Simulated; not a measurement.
# Be3N2 (P6_3/mmc):V_Be (site 1), thermodynamic levels from a 120-atom cell, part 2 of 2

Charge states of V_Be (site 1) in Be3N2 (P6_3/mmc), set against the band edges. Model: a cell of 120 host atoms with 1 Be taken out.

Place-levels on PBEsol runs: charge-transition levels and formation energies with image-charge correction and potential alignment at the atomic sites.

So far. Step 3 (Levels against the band edges, PBEsol): Under PBEsol the gap is 3.25 eV, (+1/0) -0.01 (outside the gap) (with band filling), (0/−1) -0.01 (outside the gap), (−1/−2) 0.24 eV.

## (4) place-levels, r2SCAN

Level of this step: place-levels on r2SCAN runs: charge-transition levels and formation energies with image-charge correction and potential alignment at the atomic sites.

r2SCAN on the same structure is run to see how far the result rests on the functional, though not on the errors that semilocal functionals share; the sampling changes too, to one point at (¼, ¼, ¼), so differences hold both changes.

The input, qm2.r2scan/input.yaml:

```yaml
crystal:
  checkpoint: "../qm2.relax.run"
  host: checkpoint
total_charge: -2
basis:
  ecutwfc: 500
  xc_grid: 2
hamiltonian:
  xc: r2scan
kpoints:
  mp_grid: { grid: [1, 1, 1], shift: [0.25, 0.25, 0.25] }
scf:
  occupations: { method: fermi_dirac, width: 0.01 }
  max_iter: 60
output:
  forces: true
  eigenvalues: true
  charged_corrections:
    epsilon: [4.54, 4.54, 5.47]
    static_epsilon: [11.71, 11.71, 32.82]
    defect_position: [0.5, 0.666667, 0.578247]
checkpoint:
  write: "../qm2.r2scan.run"
  compress: false
  write_wavefunctions: false
  write_every: 100000
```

It took 36 s on 4 threads of Arm Neoverse V1, shared host; peak memory 2.1 GiB.

The input, levels.r2scan.yaml:

```yaml
host:
  run: host.r2scan.run
  levels_from: { run: edges.r2scan.run }
states: [qm2.r2scan.run, qm1_M1.r2scan.run, q0.r2scan.run, q0_M2.r2scan.run, qp1_M1.r2scan.run, qp1_M3.r2scan.run]
geometry_from:
  qm2.r2scan.run: qm2.relax.run
  qm1_M1.r2scan.run: qm1_M1.relax.run
  q0.r2scan.run: q0.relax_smeared.run
  q0_M2.r2scan.run: q0_M2.relax.run
  qp1_M1.r2scan.run: qp1_M1.relax.run
  qp1_M3.r2scan.run: qp1_M3.relax.run
  host.r2scan.run: host.relax.run
chemical_potentials:
  Be:
    energy: -93.339207
    dataset: <sha256 of the dataset>
```

The run is started by

```
$ dft place-levels levels.r2scan.yaml -- --threads 4 --pin off --max-ram 7536MiB
```

Numbers of over 12 decimals in the logs are rounded to 6 here.

Log:

```text
[...]
(0/-1) 0.082 eV beneath the valence edge, in the valence band
(-1/-2) 0.273 eV above the valence edge, 3.753 eV under the conduction edge
formation energy of charge +1: +5.482 eV with the Fermi level at the valence edge
formation energy of charge 0: +5.379 eV with the Fermi level at the valence edge
formation energy of charge -1: +5.297 eV with the Fermi level at the valence edge
formation energy of charge -2: +5.570 eV with the Fermi level at the valence edge
  edges by r2scan of host.levels_from (edges.r2scan.run), its mesh sampled to repeats of 29.13 Å (the valence edge +0.275 eV and the conduction edge -1.072 eV from those of the host's own run), gap 4.026 eV; the host is sampled to repeats of 13.82 Å
[... the lines on each state left out ...]
```

It took 0.55 s on 4 threads.

Under r2SCAN the gap is 4.03 eV, (+1/0) -0.10 (outside the gap) (with band filling), (0/−1) -0.08 (outside the gap), (−1/−2) 0.27 eV; the stage before (PBEsol, at other k-points) gave a gap of 3.25 eV and levels within 0.10 eV of these.

## (5) A changed set-up

In this try the input is made faulty on purpose, to show what that does.

Another version of the file is tried.

levels.try0.yaml is levels.point.yaml with these lines changed:

```diff
-states: [qm2.point.run, qm1_M1.point.run, q0.point.run, q0_M2.point.run, qp1_M1.point.run, qp1_M3.point.run]
+states: [qm2.relax.run, qm1_M1.point.run, q0.point.run, q0_M2.point.run, qp1_M1.point.run, qp1_M3.point.run]
-  qm2.point.run: qm2.relax.run
```

The run is started by

```
$ dft place-levels levels.try0.yaml -- --threads 4 --pin off --max-ram 7536MiB
```

Log:

```text
Error: states: the states of charge -2 and -1 were not made alike: the mesh or its shifts (kpoints.further_shifts), scf.occupations
```

Elapsed: 0.78 s, on 4 threads of Arm Neoverse V1, shared host.

The change: a state from another k-mesh.

No levels were formed: the file was rejected.

## (6) Another choice

In this try the input is made faulty on purpose, to show what that does.

A choice is tested by changing it alone.

levels.try1.yaml is levels.point.yaml with these lines changed:

```diff
-static_epsilon: [11.71, 11.71, 32.82]
+static_epsilon: [4.54, 4.54, 5.47]
```

The run is started by

```
$ dft place-levels levels.try1.yaml -- --threads 4 --pin off --max-ram 7536MiB
```

Log:

```text
[...]
(0/-1) 0.211 eV above the valence edge, 3.037 eV under the conduction edge
(-1/-2) 0.900 eV above the valence edge, 2.347 eV under the conduction edge
formation energy of charge +1: +4.962 eV with the Fermi level at the valence edge
formation energy of charge 0: +4.931 eV with the Fermi level at the valence edge
formation energy of charge -1: +5.141 eV with the Fermi level at the valence edge
formation energy of charge -2: +6.041 eV with the Fermi level at the valence edge
vertical -2 to 0: no energy, since no alignment is typed
vertical -1 to 0: no energy, since no alignment is typed
vertical +1 to 0: no energy, since no alignment is typed
vertical +1 to 0: no energy, since no alignment is typed
[...]
[... the lines on each state left out ...]
```

The job ended after 0.94 s (4 threads of Arm Neoverse V1, shared host).

The change: the electronic dielectric constant for relaxed ions.

Levels in eV above the valence top; the changed ones are not the defect's:

```csv
,gap (eV),(+1/0),(0/−1),(−1/−2)
changed,3.25,-0.03,0.21,0.90
as set up,3.25,-0.01,-0.01,0.24
```

The largest shift is 0.66 eV, band-filling terms included.

## (7) Side by side

Levels between neighbouring charges, in eV above each run's own valence top:

```csv
,gap (eV),(+1/0),(0/−1),(−1/−2),CPU time a state at this stage (restarts are quicker than cold starts)
"PBEsol, 2×2×2 shifted mesh",3.25,-0.01,-0.01,0.24,16 min
"r2SCAN on PBEsol structures, (¼, ¼, ¼)",4.03,-0.10,-0.08,0.27,5.8 min
```

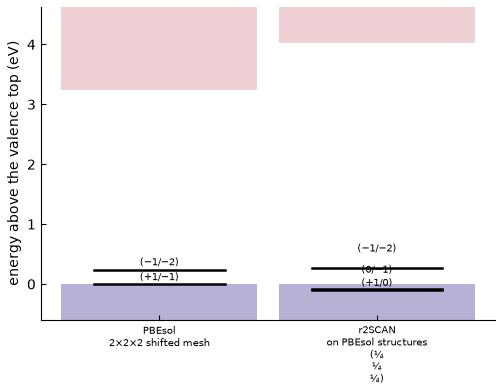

Levels between stable charges at each rung, each against its own band edges (shaded).

## (8) Results

| Item | Value |
| --- | --- |
| gap of the host | 3.25 eV (PBEsol) |
| level (plus 1/0) | 0.01 eV below the valence top, not a change between lowest states (-0.23 eV above the valence top without the band-filling term) |
| level (0/minus 1) | 0.01 eV below the valence top, not a change between lowest states |
| level (minus 1/minus 2) | 0.24 eV above the valence top |
| lowest of the charges placed, just above the valence top (0.02 eV) | −1 |
| lowest of the charges placed, just below the conduction bottom (0.02 eV) | −2 |
| lowest formation energy at mid-gap of the charges run, elemental references | 1.92 eV |
| standing of these levels | doubtful, see below |

**Reading.** Of the charges placed (−2, −1, 0 and +1), the lowest changes at 0.24 eV (−1/−2) above the valence top, in a gap of 3.25 eV. A neutral run at a charged structure lies 0.03 eV below the neutral state placed. Unless it holds a band carrier, charge 0 isn't at its lowest here, and with that energy the steps would read (+1/0) -0.03 eV and (0/−1) 0.02 eV, which can change which charges are lowest. (−1/−2) lies nearer to a band edge than the share of the finite-size correction in it (0.44 eV), and that correction holds for a localised charge alone. (0/−1) lies 0.01 eV from a band edge, less than the doubt on such levels. Charges below −2 were not placed, so these runs say nothing of levels that involve them. States placed: +1 at 1 μB and 3 μB; 0 at 0 μB and 2 μB; −1 at 1 μB; −2 at 0 μB. Other spin states or structures, where not listed, weren't placed. The program finds carriers beyond a band edge of the host and adds a band-filling term at charge +1 (-0.22 eV); steps to such a charge show no bound level, and a defect level inside a band would be read the same way. What this leaves open: PBEsol makes the gap too small and tends to spread out bound carriers; where a gas molecule sets a chemical potential or the host's formation energy, its binding is uncorrected; force components of up to 0.40 eV/Å remain in a run at the final settings.

[Logs are printed without paths, hosts, clocks, repeated set-up lines and the standing remarks that a program may print on its own settings, such as how far it seeks lower states.]

[Hosts, paths, dates, database ids (printed as entryN), source tags and the programs' standing remarks are cut or masked in the printed files.]

[Where a table of states has a column of steps, it counts the stored structures, which are thinned; the runs took as many ionic steps or more.]

[A defect's name tells the site on which it was built; relaxed atoms can leave that site.]

[For some hosts the program warned that the k-mesh of the response run may be too coarse for force constants and the static dielectric constant; such warnings are not shown here.]
